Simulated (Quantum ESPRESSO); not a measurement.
# PbF2 (Fluorocronite): functionals and potentials for phonons, part 2 of 5

How much do the vibrations of PbF2 (Fluorocronite) move from one level of theory to another?

Quantum ESPRESSO 7.5; DFT LDA, scalar-relativistic, plane waves, PseudoDojo norm-conserving pseudopotentials.

So far. Step 2 (A first look): A gap of 4.3 eV opens on this mesh, so the crystal is taken as an insulator; the start stands at -4.5 GPa. Step 4 (Ground state): The cell stands at -0.0060 GPa, close enough for phonons.

The database entry behind the starting cell differs from later determinations by our own check (0.1 to 0.3 % short, probably kX units), so it need not match the best structure at ambient conditions.

## Step 5: Zone-centre response

At q = 0 one unit cell holds all displacements; symmetry groups them into irreducible representations that are solved one by one. The response to a field gives ε∞ and the Born charges, which polar modes need.

Input file ph.in:

```
phonons
&INPUTPH
  prefix = 'x'
  outdir = './tmp'
  fildyn = 'g.dyn'
  tr2_ph = 1.0d-18
  epsil  = .true.
/
0.000000000000 0.000000000000 0.000000000000
```

Command:

```
$ OMP_NUM_THREADS=1 mpirun -n 4 ph.x -nk 4 -in ph.in > ph.out
```

Output:

```text
[banners, grids, parts of the stress and lines that vanish by symmetry left out]
[banner, memory and clock lines left out]
Program PHONON v.7.5

     ./tmp/x.save/

     IMPORTANT: XC functional enforced from input :
     Exchange-correlation= PW
                           (   1   4   0   0   0   0   0)
     Any further DFT definition will be discarded
     Please, verify this is what you really want

     G-vector sticks info

     Reading collected, re-writing distributed wavefunctions in ./tmp/

     Number and degeneracy of irreps per q-point
       N         xq(1)         xq(2)         xq(3)   N irreps
       1   0.000000000   0.000000000   0.000000000       3
        3   3   3

     Calculation of q =    0.0000000   0.0000000   0.0000000

     phonons

     bravais-lattice index     =            2
     lattice parameter (alat)  =      10.9813  a.u.
     unit-cell volume          =     331.0564 (a.u.)^3
     number of atoms/cell      =            3
     number of atomic types    =            2
     kinetic-energy cut-off    =      84.0000  Ry
     charge density cut-off    =     336.0000  Ry
     convergence threshold     =      1.0E-18
     beta                      =       0.7000
     number of iterations used =            4
     Exchange-correlation= PW
                           (   1   4   0   0   0   0   0)

     celldm(1)=   10.98131  celldm(2)=    0.00000  celldm(3)=    0.00000
     celldm(4)=    0.00000  celldm(5)=    0.00000  celldm(6)=    0.00000

     crystal axes: (cart. coord. in units of alat)
               a(1) = ( -0.5000  0.0000  0.5000 )
               a(2) = (  0.0000  0.5000  0.5000 )
               a(3) = ( -0.5000  0.5000  0.0000 )

     reciprocal axes: (cart. coord. in units 2 pi/alat)
               b(1) = ( -1.0000 -1.0000  1.0000 )
               b(2) = (  1.0000  1.0000  1.0000 )
               b(3) = ( -1.0000  1.0000 -1.0000 )

     Atoms inside the unit cell:

     Cartesian axes

     site n.  atom      mass           positions (alat units)
        1  Pb    207.2000   tau(    1) = (    0.00000    0.00000    0.00000  )
        2  F      18.9984   tau(    2) = (   -0.75000    0.75000    0.75000  )
        3  F      18.9984   tau(    3) = (   -0.25000    0.25000    0.25000  )

     Computing dynamical matrix for
                    q = (   0.0000000   0.0000000   0.0000000 )

     49 Sym.Ops. (with q -> -q+G )

     G cutoff = 1026.3313  (  34333 G-vectors)     FFT grid: ( 45, 45, 45)
     number of k points=    29
                       cart. coord. in units 2pi/alat
        k(    1) = (   0.0000000   0.0000000   0.0000000), wk =   0.0039062
        k(    2) = (  -0.1250000   0.1250000  -0.1250000), wk =   0.0312500
        k(    3) = (  -0.2500000   0.2500000  -0.2500000), wk =   0.0312500
        [... further k-points left out ...]

     PseudoPot. # 1 for Pb read from file:
     ./pseudo/Pb.upf
     Pseudo is Norm-conserving + core correction, Zval = 14.0
     Using radial grid of 1638 points,  6 beta functions with:
                l(1) =   0
                l(2) =   0
                l(3) =   1
                l(4) =   1
                l(5) =   2
                l(6) =   2

     PseudoPot. # 2 for F  read from file:
     ./pseudo/F.upf
     Pseudo is Norm-conserving + core correction, Zval =  7.0
     Using radial grid of  824 points,  5 beta functions with:
                l(1) =   0
                l(2) =   0
                l(3) =   1
                l(4) =   1
                l(5) =   2

     Mode symmetry, O_h (m-3m)  point group:

     Electric field:
     Dielectric constant
     Born effective charges as d Force / d E

     Atomic displacements:
     There are    3 irreducible representations

     Representation     1      3 modes -  To be done

     Representation     2      3 modes -  To be done

     Representation     3      3 modes -  To be done

     Alpha used in Ewald sum =   2.8000

     Electric Fields Calculation

      iter #   1   av.it.:   7.4
      thresh= 1.000E-02 alpha_mix =  0.700 |ddv_scf|^2 =  1.289E-07

      iter #   2   av.it.:  13.9
      thresh= 3.590E-05 alpha_mix =  0.700 |ddv_scf|^2 =  7.504E-08

      iter #   3   av.it.:  13.2
      thresh= 2.739E-05 alpha_mix =  0.700 |ddv_scf|^2 =  9.090E-11

      iter #   4   av.it.:  14.0
      thresh= 9.534E-07 alpha_mix =  0.700 |ddv_scf|^2 =  7.298E-13

      iter #   5   av.it.:  13.7
      thresh= 8.543E-08 alpha_mix =  0.700 |ddv_scf|^2 =  3.531E-14

      iter #   6   av.it.:  13.5
      thresh= 1.879E-08 alpha_mix =  0.700 |ddv_scf|^2 =  7.611E-17

      iter #   7   av.it.:  14.1
      thresh= 8.724E-10 alpha_mix =  0.700 |ddv_scf|^2 =  1.868E-18

      iter #   8   av.it.:  14.3
      thresh= 1.367E-10 alpha_mix =  0.700 |ddv_scf|^2 =  1.326E-20

     End of electric fields calculation

          Dielectric constant in cartesian axis

          (       3.444144047      -0.000000000      -0.000000000 )
          (      -0.000000000       3.444144047       0.000000000 )
          (      -0.000000000       0.000000000       3.444144047 )

          Effective charges (d Force / dE) in cartesian axis without acoustic sum rule applied (asr)

           atom    1  Pb    Mean Z*:        3.22652
      Ex  (        3.22652       -0.00000       -0.00000 )
      Ey  (       -0.00000        3.22652        0.00000 )
      Ez  (       -0.00000       -0.00000        3.22652 )
           atom    2  F     Mean Z*:       -1.61300
      Ex  (       -1.61300       -0.00000       -0.00000 )
      Ey  (       -0.00000       -1.61300        0.00000 )
      Ez  (       -0.00000        0.00000       -1.61300 )
           atom    3  F     Mean Z*:       -1.61300
      Ex  (       -1.61300       -0.00000       -0.00000 )
      Ey  (       -0.00000       -1.61300        0.00000 )
      Ez  (       -0.00000        0.00000       -1.61300 )

          Effective charges Sum: Mean:        0.00051
              0.00051       -0.00000       -0.00000
             -0.00000        0.00051        0.00000
             -0.00000        0.00000        0.00051

          Effective charges (d Force / dE) in cartesian axis with asr applied:
           atom    1  Pb    Mean Z*:        3.22635
      E*x (        3.22635       -0.00000       -0.00000 )
      E*y (       -0.00000        3.22635       -0.00000 )
      E*z (       -0.00000       -0.00000        3.22635 )
           atom    2  F     Mean Z*:       -1.61317
      E*x (       -1.61317        0.00000        0.00000 )
      E*y (        0.00000       -1.61317        0.00000 )
      E*z (        0.00000        0.00000       -1.61317 )
           atom    3  F     Mean Z*:       -1.61317
      E*x (       -1.61317        0.00000        0.00000 )
      E*y (        0.00000       -1.61317        0.00000 )
      E*z (        0.00000        0.00000       -1.61317 )

     Representation #   1 modes #   1   2   3

     Self-consistent Calculation

      iter #   1   av.it.:   7.8
      thresh= 1.000E-02 alpha_mix =  0.700 |ddv_scf|^2 =  7.806E-07

      iter #   2   av.it.:  13.6
      thresh= 8.835E-05 alpha_mix =  0.700 |ddv_scf|^2 =  9.704E-09

      iter #   3   av.it.:  13.7
      thresh= 9.851E-06 alpha_mix =  0.700 |ddv_scf|^2 =  3.369E-11

      iter #   4   av.it.:  14.3
      thresh= 5.805E-07 alpha_mix =  0.700 |ddv_scf|^2 =  1.343E-13

      iter #   5   av.it.:  14.1
      thresh= 3.664E-08 alpha_mix =  0.700 |ddv_scf|^2 =  7.217E-16

      iter #   6   av.it.:  14.0
      thresh= 2.686E-09 alpha_mix =  0.700 |ddv_scf|^2 =  1.116E-17

[...]
End of self-consistent calculation

     Convergence has been achieved

     Representation #   2 modes #   4   5   6

     Self-consistent Calculation

[...]
End of self-consistent calculation

     Convergence has been achieved

     Representation #   3 modes #   7   8   9

     Self-consistent Calculation

[...]
iter #   2   av.it.:  14.3
      thresh= 1.413E-04 alpha_mix =  0.700 |ddv_scf|^2 =  1.195E-06

      iter #   3   av.it.:  13.5
      thresh= 1.093E-04 alpha_mix =  0.700 |ddv_scf|^2 =  6.442E-10

      iter #   4   av.it.:  13.7
      thresh= 2.538E-06 alpha_mix =  0.700 |ddv_scf|^2 =  9.510E-12

      iter #   5   av.it.:  13.7
      thresh= 3.084E-07 alpha_mix =  0.700 |ddv_scf|^2 =  6.755E-14

      iter #   6   av.it.:  13.9
      thresh= 2.599E-08 alpha_mix =  0.700 |ddv_scf|^2 =  3.258E-16

      iter #   7   av.it.:  13.6
      thresh= 1.805E-09 alpha_mix =  0.700 |ddv_scf|^2 =  1.065E-18

      iter #   8   av.it.:  14.1
      thresh= 1.032E-10 alpha_mix =  0.700 |ddv_scf|^2 =  6.251E-20

     End of self-consistent calculation

     Convergence has been achieved

     Number of q in the star =    1
     List of q in the star:
          1   0.000000000   0.000000000   0.000000000

          Dielectric constant in cartesian axis

          (       3.444144047      -0.000000000      -0.000000000 )
          (      -0.000000000       3.444144047       0.000000000 )
          (      -0.000000000       0.000000000       3.444144047 )

          Effective charges (d Force / dE) in cartesian axis without acoustic sum rule applied (asr)

           atom    1  Pb    Mean Z*:        3.22652
      Ex  (        3.22652       -0.00000       -0.00000 )
      Ey  (       -0.00000        3.22652        0.00000 )
      Ez  (       -0.00000       -0.00000        3.22652 )
           atom    2  F     Mean Z*:       -1.61300
      Ex  (       -1.61300       -0.00000       -0.00000 )
      Ey  (       -0.00000       -1.61300        0.00000 )
      Ez  (       -0.00000        0.00000       -1.61300 )
           atom    3  F     Mean Z*:       -1.61300
      Ex  (       -1.61300       -0.00000       -0.00000 )
      Ey  (       -0.00000       -1.61300        0.00000 )
      Ez  (       -0.00000        0.00000       -1.61300 )

          Effective charges Sum: Mean:        0.00051
              0.00051       -0.00000       -0.00000
             -0.00000        0.00051        0.00000
             -0.00000        0.00000        0.00051

          Effective charges (d Force / dE) in cartesian axis with asr applied:
           atom    1  Pb    Mean Z*:        3.22635
      E*x (        3.22635       -0.00000       -0.00000 )
      E*y (       -0.00000        3.22635       -0.00000 )
      E*z (       -0.00000       -0.00000        3.22635 )
           atom    2  F     Mean Z*:       -1.61317
      E*x (       -1.61317        0.00000        0.00000 )
      E*y (        0.00000       -1.61317        0.00000 )
      E*z (        0.00000        0.00000       -1.61317 )
           atom    3  F     Mean Z*:       -1.61317
      E*x (       -1.61317        0.00000        0.00000 )
      E*y (        0.00000       -1.61317        0.00000 )
      E*z (        0.00000        0.00000       -1.61317 )

     Diagonalizing the dynamical matrix

     q = (    0.000000000   0.000000000   0.000000000 )

 **************************************************************************
     freq (    1) =      -0.021171 [THz] =      -0.706179 [cm-1]
     freq (    2) =      -0.021171 [THz] =      -0.706179 [cm-1]
     freq (    3) =      -0.021171 [THz] =      -0.706179 [cm-1]
     freq (    4) =       3.935763 [THz] =     131.282919 [cm-1]
     freq (    5) =       3.935763 [THz] =     131.282919 [cm-1]
     freq (    6) =       3.935763 [THz] =     131.282919 [cm-1]
     freq (    7) =       7.848645 [THz] =     261.802611 [cm-1]
     freq (    8) =       7.848645 [THz] =     261.802611 [cm-1]
     freq (    9) =       7.848645 [THz] =     261.802611 [cm-1]
 **************************************************************************

     Mode symmetry, O_h (m-3m)  point group:

     freq (   1-   3) =         -0.7  [cm-1]   --> T_1u G_15  G_4- I
     freq (   4-   6) =        131.3  [cm-1]   --> T_1u G_15  G_4- I
     freq (   7-   9) =        261.8  [cm-1]   --> T_2g G_25' G_5+ R
```

Wall time 2.1 min (4 MPI ranks of AMD EPYC 9B45 (Zen 5), shared host); 8.5 min of CPU time.

Read from the output:

```yaml
miss_of_the_charge_sum_rule: 5.20e-4 e
largest_acoustic_frequency_at_the_zone_centre_before_the_sum_rule: -0.71 cm⁻¹
highest_optical_zone_centre_mode_no_lo_to_term: 261.8 cm⁻¹
lowest_optical_zone_centre_mode: 131.3 cm⁻¹
mean_high_frequency_dielectric_constant: 3.444
largest_born_charge_in_size_third_of_the_trace: 3.227 e
```

Born charge (rows field, columns displacement), before the sum rule (e), principal values of the symmetric part by kind of site:

```csv
atom,atoms with these values,low,middle,high,mean
Pb1,1,3.23,3.23,3.23,3.23
F2,2,-1.61,-1.61,-1.61,-1.61
```

In full for F2:

```
-1.61  0.00  0.00
 0.00 -1.61  0.00
 0.00  0.00 -1.61
```

High-frequency dielectric tensor:

```
3.44 0.00 0.00
0.00 3.44 0.00
0.00 0.00 3.44
```

The acoustic modes at Γ come out as far as 0.7 cm⁻¹ from zero, where they should vanish, a small numerical error; the Born charges miss their sum rule by 5.2e-4 e, which is good.

## Step 6: Zone-centre analysis

A rigid shift of the crystal must cost nothing, but grids and finite bases break this; the acoustic sum rule is imposed before the matrix is diagonalised again. With Born charges the intensities follow, and the static dielectric tensor.

Input file dynmat.in:

```
&INPUT
  fildyn = 'g.dyn'
  asr    = 'simple'
  fileig = 'dynmat.eig'
  lperm  = .true.
/
```

Command:

```
$ dynmat.x -in dynmat.in > dynmat.out
```

Output:

```text
[banner, memory and clock lines left out]
Program DYNMAT v.7.5

     Reading Dynamical Matrix from file g.dyn
     ...Force constants read
     ...epsilon and Z* read
     A direction for q was not specified:TO-LO splitting will be absent

     Polarizability (A^3 units)
     multiply by 0.551051 for Clausius-Mossotti correction
         9.541626   -0.000000   -0.000000
        -0.000000    9.541626    0.000000
        -0.000000    0.000000    9.541626

     IR activities are in (D/A)^2/amu units

# mode   [cm-1]    [THz]      IR
    1     -0.00   -0.0000    0.0000
    2     -0.00   -0.0000    0.0000
    3      0.00    0.0000    0.0000
    4    131.28    3.9357    7.4794
    5    131.28    3.9357    7.4794
    6    131.28    3.9357    7.4794
    7    261.80    7.8486    0.0000
    8    261.80    7.8486    0.0000
    9    261.80    7.8486    0.0000

Electronic dielectric permittivity tensor (relative, adimensional)
         3.444144   -0.000000   -0.000000
        -0.000000    3.444144    0.000000
        -0.000000    0.000000    3.444144

 ... with zone-center polar mode contributions
        22.311269    0.000000    0.000000
         0.000000   22.311269   -0.000000
         0.000000   -0.000000   22.311269

[end of the log left out, with the tail of the file of modes that dynmat.x writes under the same name]
```

The job ended after 0.55 s (1 thread).

Numbers from this step:

| Property | Result |
| --- | --- |
| mean static dielectric constant | 22.31 |

Unit eigenvectors of the mass-weighted matrix after the sum rule; no LO-TO term. The modes at Γ (shares of kinetic energy by element, %):

```csv
mode,frequency (cm⁻¹),symmetry,Pb %,F %
1,0.0,acoustic,85,15
2,0.0,acoustic,84,16
3,0.0,acoustic,85,15
4,131.3,T1u,15,85
5,131.3,T1u,15,85
6,131.3,T1u,15,85
7,261.8,T2g,0,100
8,261.8,T2g,0,100
9,261.8,T2g,0,100
```

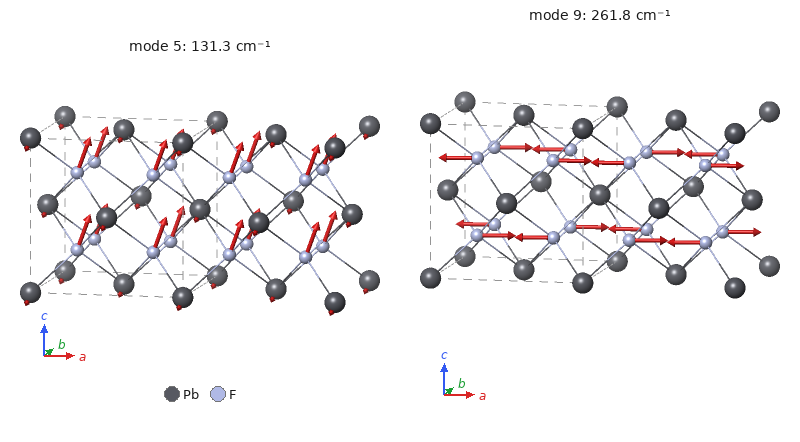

Displacement patterns of modes 5 and 9 at Γ; arrows are exaggerated. 2×1×1 conventional cells are drawn. Some periodic images of atoms are drawn too.

Degenerate modes summed, no LO-TO term. Lines of the infrared spectrum (strongest = 100):

```csv
position (cm⁻¹),lines merged,label,"IR intensity, relative"
131,3,T1u,100
262,3,T2g,0.0
```

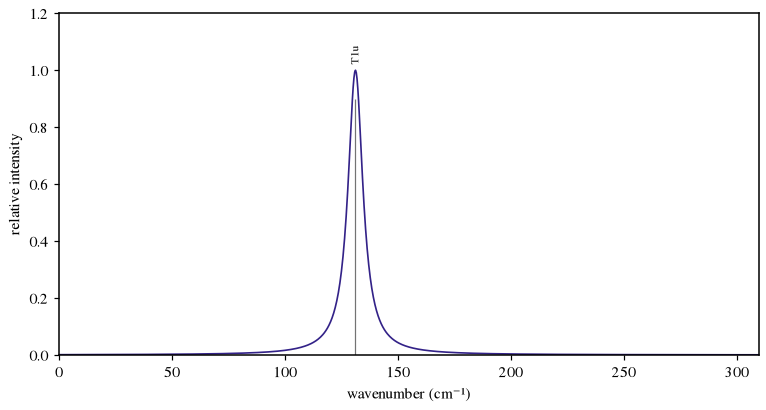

The infrared spectrum, broadened with Lorentzians of width 8 cm⁻¹; bars mark the lines.

Static dielectric tensor (ions relaxed, fixed cell):

```
22.31  0.00  0.00
 0.00 22.31  0.00
 0.00  0.00 22.31
```

The rule moves no optical mode by more than 0.1 cm⁻¹.

## Step 7: The LO-TO splitting (1 0 0)

A longitudinal polar mode sets up a macroscopic field that stiffens it; the term hangs on the direction from which q goes to zero.

Input file dynmat.in:

```
&INPUT
  fildyn = 'g.dyn'
  asr    = 'simple'
  fileig = 'dynmat.eig'
  q(1)   = 1.0
  q(2)   = 0.0
  q(3)   = 0.0
/
```

Command:

```
$ dynmat.x -in dynmat.in > dynmat.out
```

Output:

```text
[banner, memory and clock lines left out]
Program DYNMAT v.7.5

     Reading Dynamical Matrix from file g.dyn
     ...Force constants read
     ...epsilon and Z* read

     Polarizability (A^3 units)
     multiply by 0.551051 for Clausius-Mossotti correction
         9.541626   -0.000000   -0.000000
        -0.000000    9.541626    0.000000
        -0.000000    0.000000    9.541626

     IR activities are in (D/A)^2/amu units

# mode   [cm-1]    [THz]      IR
    1     -0.00   -0.0000    0.0000
    2     -0.00   -0.0000    0.0000
    3      0.00    0.0000    0.0000
    4    131.28    3.9357    7.4794
    5    131.28    3.9357    7.4794
    6    261.80    7.8486    0.0000
    7    261.80    7.8486    0.0000
    8    261.80    7.8486    0.0000
    9    334.14   10.0172    7.4794

[end of the log left out, with the tail of the file of modes that dynmat.x writes under the same name]
```

Run time: 0.55 s. Hardware: 1 thread.

This step gave:

```yaml
highest_mode_moved_by_the_lo_to_term: 334.1 cm⁻¹
```

Zone-centre frequencies as printed; negative means imaginary. Modes:

```csv
mode,frequency (cm⁻¹)
1,0
2,0
3,0
4,131.3
5,131.3
6,261.8
7,261.8
8,261.8
9,334.1
```

The field moves one mode, from 131 to 334 cm⁻¹; the others stay.

## Step 8: Relaxation, PBE, PseudoDojo NC

Each level has its own equilibrium cell, and frequencies belong to that cell.

The potential files change with the level, under the same file names as before.

This step: DFT PBE, scalar-relativistic, plane waves, PseudoDojo norm-conserving pseudopotentials (Quantum ESPRESSO 7.5).

Input file relax.in:

```
&CONTROL
  calculation   = 'vc-relax'
  prefix        = 'x'
  outdir        = './tmp'
  pseudo_dir    = './pseudo'
  tprnfor       = .true.
  tstress       = .true.
  forc_conv_thr = 2.0d-05
  etot_conv_thr = 1.0d-07
  nstep         = 40
/
&SYSTEM
  ibrav       = 2
  celldm(1)   = 10.98130646
  nat         = 3
  ntyp        = 2
  ecutwfc     = 101
  occupations = 'fixed'
  nbnd        = 16
/
&ELECTRONS
  conv_thr         = 1.0d-11
  mixing_beta      = 0.7
  electron_maxstep = 100
/
&IONS
/
&CELL
  press_conv_thr = 0.2
/
ATOMIC_SPECIES
 Pb    207.2000  Pb.upf
 F      18.9984  F.upf
ATOMIC_POSITIONS crystal
 Pb     0.000000000   0.000000000   0.000000000
 F      0.750000000   0.750000000   0.750000000
 F      0.250000000   0.250000000   0.250000000
K_POINTS automatic
 6 6 6 0 0 0
```

Command:

```
$ OMP_NUM_THREADS=1 mpirun -n 4 pw.x -nk 4 -in relax.in > relax.out
```

Output:

```text
[banners, grids, parts of the stress and lines that vanish by symmetry left out]
[banner, memory and clock lines left out]
Program PWSCF v.7.5

[...]
kinetic-energy cutoff     =     101.0000  Ry
     charge density cutoff     =     404.0000  Ry
     scf convergence threshold =      1.0E-11
[...]
energy convergence thresh.=      1.0E-07
     force convergence thresh. =      2.0E-05
     press convergence thresh. =      2.0E-01
     Exchange-correlation= PBE
                           (   1   4   3   4   0   0   0)
[...]
48 Sym. Ops., with inversion, found
[...]
number of k points=    16
[...]
End of self-consistent calculation
[...]
highest occupied, lowest unoccupied level (ev):     6.2190   10.6640
!    total energy              =    -239.56014007 Ry
[...]
convergence has been achieved in  11 iterations
[...]
charge density cutoff     =     404.0000  Ry
     scf convergence threshold =      1.0E-13
[...]
press convergence thresh. =      2.0E-01
     Exchange-correlation= PBE
                           (   1   4   3   4   0   0   0)
[...]
48 Sym. Ops., with inversion, found
[...]
number of k points=    16
[...]
End of self-consistent calculation
[...]
highest occupied, lowest unoccupied level (ev):     4.7043    9.1466
!    total energy              =    -239.56850705 Ry
[...]
convergence has been achieved in  16 iterations
[...]
atom    1 type  1   force =    -0.00000000    0.00000000   -0.00000000
     atom    2 type  2   force =     0.00000000    0.00000000    0.00000000
     atom    3 type  2   force =     0.00000000    0.00000000    0.00000000
     Total force =     0.000000     Total SCF correction =     0.000000
[...]
total   stress  (Ry/bohr**3)                   (kbar)     P=        0.02
[...]
XML data file, charge density, pseudopotentials, collected wavefunctions
```

Run time: 22 s. Hardware: 4 MPI ranks; 86 s of CPU time.

The steps of the relaxation:

```csv
step,energy less that of the first step (eV),largest force (eV/Å),pressure (GPa),volume (Å³)
1,0.0000,0.0000,8.07,49.06
2,-0.0775,0.0000,4.21,51.10
3,-0.1122,0.0000,0.74,53.42
4,-0.1135,0.0000,0.07,53.95
5,-0.1136,0.0000,0.00,54.00
6,-0.1136,0.0000,0.00,54.00
7,-0.1138,0.0000,0.00,54.00
```

```csv
"conventional cell, symmetrised",before,after,change
a (Å),5.811,6.000,+3.3 %
b (Å),5.811,6.000,+3.3 %
c (Å),5.811,6.000,+3.3 %
volume (Å³/atom),16.35,18.00,+10.1 %
```

The relaxed structure:

```
CELL_PARAMETERS angstrom
-3.00004 0.00000 3.00004
0.00000 3.00004 3.00004
-3.00004 3.00004 0.00000
ATOMIC_POSITIONS crystal
Pb 0.00000 0.00000 0.00000
F 0.75000 0.75000 0.75000
F 0.25000 0.25000 0.25000
```

This step gave:

- volume per atom: 18.00 Å³
- pressure: 0.002 GPa
- gap on the k-mesh: 4.442 eV

The volume changes by +10.1 % from the cell with which this run began.

[end of part 2 of 5]

[Host names and launcher messages were left out of these logs when they were recorded.]

[Logs are printed without paths, hosts, clocks, repeated set-up lines and the standing remarks that a program may print on its own settings, such as how far it seeks lower states.]

[Hosts, paths, dates, database ids (printed as entryN), source tags and the programs' standing remarks are cut or masked in the printed files.]
